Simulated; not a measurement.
# Geometry relaxation, with input and output: H2

System: H2.
Method: RKS PBE0-D4/def2-TZVP.

Figures and captions count atoms from 1; the log counts them from 0 in places.

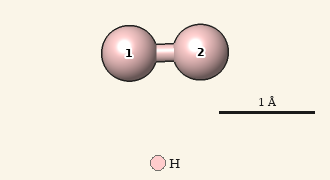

**Figure 1.** The starting structure (ball-and-stick view, seen at a tilt; atoms are numbered from 1 in the order of the input).

Input file:
```yaml
crystal:
  periodic: [false, false, false]
  atoms:
    - {symbol: H, position_ang: [3.016786, 0.776380, -0.915884]}
    - {symbol: H, position_ang: [2.293391, 0.968094, -0.895377]}
basis:
  gaussian: {orbitals: def2-TZVP}
hamiltonian: {xc: pbe0, dispersion: d4}
relax: {f_tol: 0.005, max_steps: 200}
```

Machine: 4 threads of Arm Neoverse V2, 23 GiB of memory available, shared host.

Run as:
```bash
dft run in.yaml --threads 4 --pin off --events-out ev --progress --plain --max-ram 9574MiB
```

The program's output:
```
Functional definition: PBE0
  name "PBE0"
  cite "Adamo & Barone, J. Chem. Phys. 110, 6158 (1999) doi:10.1063/1.478522"
  cite "Perdew, Burke & Ernzerhof, Phys. Rev. Lett. 77, 3865 (1996) doi:10.1103/PhysRevLett.77.3865"
  parent pbe
  parameter a = 0.25
  parameter kappa = 0.804
  parameter beta = 0.06672455060314922
  exchange = (1 - a)*pbe_x(kappa = kappa, mu = beta*pi^2/3) + a*exact_x
  correlation = pbe_c(beta = beta)
88 factors; their error is unknown
mean field evaluation 1: about -31.7049 eV, gradient 5.0e0 eV
mean field evaluation 2: about -31.7887 eV, gradient 7.3e-1 eV
mean field evaluation 4: about -31.7885 eV, gradient 5.9e-2 eV
mean field evaluation 8: about -31.7885 eV, gradient 1.7e-5 eV
mean field -31.78853672 eV, -1.1682071776 hartree, gradient 1.7e-5 eV, S^2 0.000000; 0 other end points of the search recorded, 0 dependent functions left out
the calculation of the forces begins
reference -31.78855260 eV, -1.1682077611 hartree; 1, 1 occupied and 11, 11 virtual orbitals, 88 factors
relax step   1: F+E_penalty+E_count = -31.79014414 eV  Δ(F+E_penalty+E_count) = +0.000e0 eV  max|allowed force component| = 8.766e-2 eV/Å  Δτ_max = 0.0000 Å  (15 SCF iters, accepted)
these checks for a lower state are left out or cut short: starts, cluster_reference, orbital_swaps, neighbouring_geometries, increment
88 factors; their error is unknown
mean field evaluation 16: about -31.7887 eV, gradient 9.9e-6 eV
mean field -31.78865269 eV, -1.1682114392 hartree, gradient 9.9e-6 eV, S^2 0.000000; 0 other end points of the search recorded, 0 dependent functions left out
the calculation of the forces begins
reference -31.78866855 eV, -1.1682120222 hartree; 1, 1 occupied and 11, 11 virtual orbitals, 88 factors
relax step   2: F+E_penalty+E_count = -31.79025925 eV  Δ(F+E_penalty+E_count) = -1.151e-4 eV  max|allowed force component| = 1.872e-3 eV/Å  Δτ_max = 0.0012 Å  (14 SCF iters, accepted)
88 factors; their error is unknown
mean field -31.78865269 eV, -1.1682114392 hartree, gradient 1.0e-5 eV, S^2 0.000000; 1 other end points of the search recorded, 0 dependent functions left out
the calculation of the forces begins
reference -31.78866855 eV, -1.1682120222 hartree; 1, 1 occupied and 11, 11 virtual orbitals, 88 factors
Total energy: -31.79027511 eV, -1.1682710620 hartree
Atom 0 at     3.015589     0.776697    -0.915850 Å, force    -0.001871     0.000496     0.000053 eV/Å
Atom 1 at     2.294588     0.967777    -0.895411 Å, force     0.001871    -0.000496    -0.000053 eV/Å
Dipole moment:     0.000000    -0.000000     0.000000 e Å
```

Trajectory as extended XYZ (Å, eV, eV/Å), 2 frames, from step=1 to step=2:
```
2
Properties=species:S:1:pos:R:3:forces:R:3 step=1 energy=-31.79014
H     3.0168    0.7764   -0.9159   -0.0877   0.0232   0.0025
H     2.2934    0.9681   -0.8954    0.0877  -0.0232  -0.0025
2
Properties=species:S:1:pos:R:3:forces:R:3 step=2 energy=-31.79026
H     3.0156    0.7767   -0.9159   -0.0019   0.0005   0.0001
H     2.2946    0.9678   -0.8954    0.0019  -0.0005  -0.0001
```

Results in brief:

- outcome: converged
- total energy: −31.7903 eV
- mean-field energy: −31.7887 eV
- dispersion energy: −0.0016 eV
- SCF solution under orbital rotations: stable
- largest force (length of the vector) at the end: 0.002 eV/Å
- dipole moment: 0.00 D
- peak memory: 0.46 GiB

Cost: the PBE0-D4/def2-TZVP relaxation behind this (2 atoms in its input) took 0.15 s on 4 threads of Arm Neoverse V2. The machine was shared, and the program was a development build.
